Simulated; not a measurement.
**BaSbPt: energies, forces and stress near the listed structure**

A set of self-consistent runs on BaSbPt under further strains and shifts, other functionals, to map its energy surface near the listed cell.

Method: DFT PBEsol, scalar-relativistic, plane waves, PAW.

### Step 1. Starting point

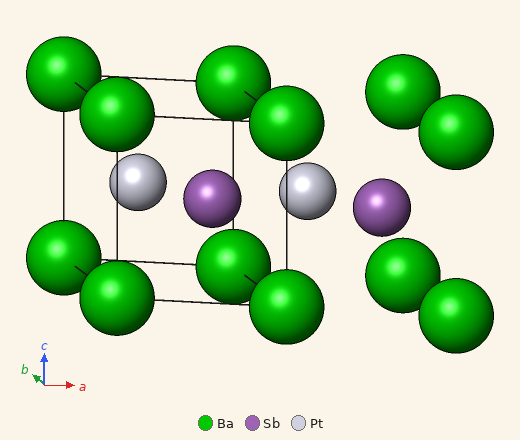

Start, viewed slightly off an axis; barium green, antimony purple, platinum light grey. 2×1×1 cells are drawn. Atoms on the faces are drawn again on the opposite ones.

Coordinates:

```
Ba Sb Pt
1.0
     4.56800    0.00000    0.00000
    -2.28400    3.95600    0.00000
     0.00000    0.00000    4.98641
Ba Sb Pt
1 1 1
Cartesian
  0.0000 0.0000 0.0000
  2.2840 1.3187 2.4932
  0.0000 2.6373 2.4932
```

The structure comes from the Materials Project (structure only).

### Step 2. Functional and cell changed: r2SCAN

What differs from the listed cell: strain xx, yy, zz, yz, xz, xy = +1.7, +1.7, +10.7, +0.0, +0.0, +0.0 %.

input.yaml

```yaml
crystal:
  lattice:
    - [4.6447399771, 0.0, 0.0]
    - [-2.3223699885, 4.0224628141, 0.0]
    - [0.0, 0.0, 5.5189548913]
  atoms:
    - { symbol: Ba, position: [0.0, 0.0, 0.0] }
    - { symbol: Sb, position: [0.66666667, 0.33333333, 0.5] }
    - { symbol: Pt, position: [0.33333333, 0.66666667, 0.5] }
basis:
  ecutwfc: 500
kpoints:
  mp_grid: { grid: [12, 12, 8] }
hamiltonian:
  xc: r2scan
scf:
  occupations: { method: gaussian, width: 0.1 }
output:
  forces: true
  stress: true
  eigenvalues: true
```

What it wrote, cut to the lines that bear on the results:

```text
Warning: RAYON_NUM_THREADS=1 ignored (pool sized by the plan → 1); use --threads N
[...]
Pseudopotentials: kind: paw
Pseudopotential: Ba, paw, valence charge 10, recommended cutoff 500 eV (meta_gga), Ba.paw
Pseudopotential: Sb, paw, valence charge 15, recommended cutoff 500 eV (meta_gga), Sb.paw
Pseudopotential: Pt, paw, valence charge 18, recommended cutoff 500 eV (meta_gga), Pt.paw
Functional definition: r2SCAN
[...]
Crystal: 3 atoms, lattice volume = 103.112 Å³
Basis set: ecut = 500 eV, 2631 PW (Γ), exchange–correlation on 144×144×180 points (64 copies of the dense FFT grid, shifted against one another)
Bands: 26, of which v1, the nominal top of the filled ones, is band 22 counted from 1 (21 counted from 0)
Symmetry: 12 space group operations
Space group: P-6m2 (ITA 187), of the structure as read, at distance tolerance 4.7e-5 Å
k-points: 95 of 1152 (time reversal used)
[...]
SCF iter   1: F=—  HF=-25003.355295 eV  |F-HF|=—  |Δ(HF+E_count)|=         —  Δρ=1.20e-2  dr2=3.32e-1  dr2_τ=2.54e-2  ethr=1.77e-3  ⟨swp⟩=7.5  Hψ=12348  notcnv=0
[...]
SCF iter   9: F=-25003.329939 eV  HF=-25003.329939 eV  |F-HF|=6.12e-9  |Δ(HF+E_count)|=   1.49e-7  Δρ=3.67e-6  dr2=2.65e-8  dr2_τ=8.10e-10  ethr=2.33e-10  ⟨swp⟩=8.8  Hψ=14903  notcnv=0
[...]
SCF converged after 9 iterations
Free energy (F): -25003.329939 eV
[...]
E sigma→0 (E₀):  -25003.325267 eV
Entropy (-TS):   -0.009343 eV (-3.114 meV/atom)
Fermi energy:    9.264686 eV
[...]
--- Forces (eV/Å), atoms counted from 1 ---
  atom   1  Ba     0.00000000    -0.00000000     0.00000000
  atom   2  Sb    -0.00000000     0.00000000     0.00000000
  atom   3  Pt     0.00000000    -0.00000000     0.00000000
[...]
--- Stress (GPa, compression-positive) ---
       -4.775406      -0.000000       0.000000
       -0.000000      -4.775406       0.000000
        0.000000       0.000000      -7.463026
  P = ⅓ Tr σ = -5.6713 GPa (-56.713 kbar)
--- Band table (eV; the first three rows and the last of 95) ---
  k-point 0: bands = ["-90.2998", "-44.0326", "-44.0326", "-43.7672", "-19.9827", "-19.9161", "-19.9161", "-19.8854", "-19.8821", "-19.8821", "-4.6795", "-4.6795", "-4.6763", "-0.8776", "5.2442", "5.2442", "6.6761", "7.0227", "7.0227", "7.8145", "10.3920", "10.7009", "10.7009", "10.8139", [...]
[...]
```

Wall time 22 s (1 thread of an x86-64 CPU, shared host); peak memory 0.76 GiB.

### Step 3. Another functional, on a distorted cell: LDA

The change: strain xx, yy, zz, yz, xz, xy = +1.7, +1.7, -7.3, +0.0, +0.0, +0.0 %.

input.yaml, as its differences from that of step 2:

```diff
@@ -2,5 +2,5 @@
   lattice:
-    - [4.6447399771, 0.0, 0.0]
-    - [-2.3223699885, 4.0224628141, 0.0]
-    - [0.0, 0.0, 5.5189548913]
+    - [4.6477091755, 0.0, 0.0]
+    - [-2.3238545877, 4.0250342154, 0.0]
+    - [0.0, 0.0, 4.6246428568]
   atoms:
@@ -10,3 +10,3 @@
 basis:
-  ecutwfc: 500
+  ecutwfc: 420
 kpoints:
@@ -14,3 +14,3 @@
 hamiltonian:
-  xc: r2scan
+  xc: lda
 scf:
```

What it wrote, cut to the lines that bear on the results:

```text
Warning: RAYON_NUM_THREADS=1 ignored (pool sized by the plan → 1); use --threads N
[...]
[... 1 set-up line as earlier in the session ...]
Pseudopotential: Ba, paw, valence charge 10, recommended cutoff 420 eV (normal), Ba.paw
Pseudopotential: Sb, paw, valence charge 15, recommended cutoff 420 eV (normal), Sb.paw
Pseudopotential: Pt, paw, valence charge 18, recommended cutoff 420 eV (normal), Pt.paw
Functional definition: SPW92
[...]
Crystal: 3 atoms, lattice volume = 86.514 Å³
Basis set: ecut = 420 eV, 1677 PW (Γ)
Bands: 26, of which v1, the nominal top of the filled ones, is band 22 counted from 1 (21 counted from 0)
[... 1 set-up line as earlier in the session ...]
Space group: P-6m2 (ITA 187), of the structure as read, at distance tolerance 4.4e-5 Å
k-points: 95 of 1152 (time reversal used)
[...]
SCF iter   1: F=—  HF=-24363.163040 eV  |F-HF|=—  |Δ(HF+E_count)|=         —  Δρ=5.95e-3  dr2=2.10e-2  ethr=1.77e-3  ⟨swp⟩=7.5  Hψ=12215  notcnv=0
[...]
SCF iter   8: F=-24363.155199 eV  HF=-24363.155199 eV  |F-HF|=9.84e-9  |Δ(HF+E_count)|=   3.58e-9  Δρ=2.87e-6  dr2=1.48e-8  ethr=2.33e-10  ⟨swp⟩=6.7  Hψ=11627  notcnv=0
[...]
SCF converged after 8 iterations
Free energy (F): -24363.155199 eV
[...]
E sigma→0 (E₀):  -24363.149549 eV
Entropy (-TS):   -0.011300 eV (-3.767 meV/atom)
Fermi energy:    11.048386 eV
[...]
--- Forces (eV/Å), atoms counted from 1 ---
  atom   1  Ba    -0.00000000    -0.00000000     0.00000000
  atom   2  Sb     0.00000000     0.00000000     0.00000000
  atom   3  Pt    -0.00000000    -0.00000000     0.00000000
[...]
--- Stress (GPa, compression-positive) ---
       -4.943252      -0.000000       0.000000
       -0.000000      -4.943252       0.000000
        0.000000       0.000000      -0.451602
  P = ⅓ Tr σ = -3.4460 GPa (-34.460 kbar)
--- Band table (eV; the first three rows and the last of 95) ---
[... band rows left out ...]
[...]
```

Run time: 7.5 s. Hardware: 1 thread of an x86-64 CPU, shared host; peak memory 0.52 GiB.

### Step 4. A change within the space group

Against the listed cell: strain xx, yy, zz, yz, xz, xy = +1.9, +1.9, +10.9, +0.0, +0.0, +0.0 %.

input.yaml, as its differences from that of step 3:

```diff
@@ -2,5 +2,5 @@
   lattice:
-    - [4.6477091755, 0.0, 0.0]
-    - [-2.3238545877, 4.0250342154, 0.0]
-    - [0.0, 0.0, 4.6246428568]
+    - [4.6564797309, 0.0, 0.0]
+    - [-2.3282398654, 4.0326297392, 0.0]
+    - [0.0, 0.0, 5.5317699564]
   atoms:
@@ -14,3 +14,3 @@
 hamiltonian:
-  xc: lda
+  xc: pbesol
 scf:
```

What it wrote, cut to the lines that bear on the results:

```text
Warning: RAYON_NUM_THREADS=1 ignored (pool sized by the plan → 1); use --threads N
[...]
[... 4 set-up lines as earlier in the session ...]
Functional definition: PBEsol
[...]
Crystal: 3 atoms, lattice volume = 103.875 Å³
Basis set: ecut = 420 eV, 2029 PW (Γ), exchange–correlation on 64×64×80 points (8 copies of the dense FFT grid, shifted against one another)
Bands: 26, of which v1, the nominal top of the filled ones, is band 22 counted from 1 (21 counted from 0)
[... 2 set-up lines as earlier in the session ...]
k-points: 95 of 1152 (time reversal used)
[...]
SCF iter   1: F=—  HF=-24656.814869 eV  |F-HF|=—  |Δ(HF+E_count)|=         —  Δρ=3.84e-3  dr2=2.60e-2  ethr=1.77e-3  ⟨swp⟩=7.3  Hψ=12227  notcnv=0
[...]
SCF iter   8: F=-24656.809416 eV  HF=-24656.809416 eV  |F-HF|=3.43e-9  |Δ(HF+E_count)|=   1.02e-7  Δρ=4.53e-6  dr2=3.42e-8  ethr=2.33e-10  ⟨swp⟩=8.0  Hψ=13386  notcnv=0
[...]
SCF converged after 8 iterations
Free energy (F): -24656.809416 eV
[...]
E sigma→0 (E₀):  -24656.804172 eV
Entropy (-TS):   -0.010488 eV (-3.496 meV/atom)
Fermi energy:    9.057515 eV
[...]
--- Forces (eV/Å), atoms counted from 1 ---
  atom   1  Ba     0.00000000     0.00000000     0.00000000
  atom   2  Sb    -0.00000000     0.00000000     0.00000000
  atom   3  Pt     0.00000000    -0.00000000     0.00000000
[...]
--- Stress (GPa, compression-positive) ---
       -6.371908      -0.000000       0.000000
       -0.000000      -6.371908       0.000000
        0.000000       0.000000      -8.314926
  P = ⅓ Tr σ = -7.0196 GPa (-70.196 kbar)
--- Band table (eV; the first three rows and the last of 95) ---
[... band rows left out ...]
[...]
```

It took 9 s on 1 thread of an x86-64 CPU, shared host; peak memory 0.52 GiB.

### Step 5. Summary of results

```
step                                          case  energy (meV/atom)  pressure (GPa)  largest force (eV/Å)  gap on the mesh (eV)
   2           functional and cell changed: r2SCAN                n/a            -5.7                  0.00                  0.00
   3  another functional, on a distorted cell: LDA                n/a            -3.4                  0.00                  0.00
   4               a change within the space group               +0.0            -7.0                  0.00                  0.00
```

Energies are counted from step 4, with the smearing taken to zero. Other atoms or functionals have another zero of energy (n/a). A gap of 0.00 means none on the mesh at this level.

The runs treat Pt, Sb without spin-orbit coupling.
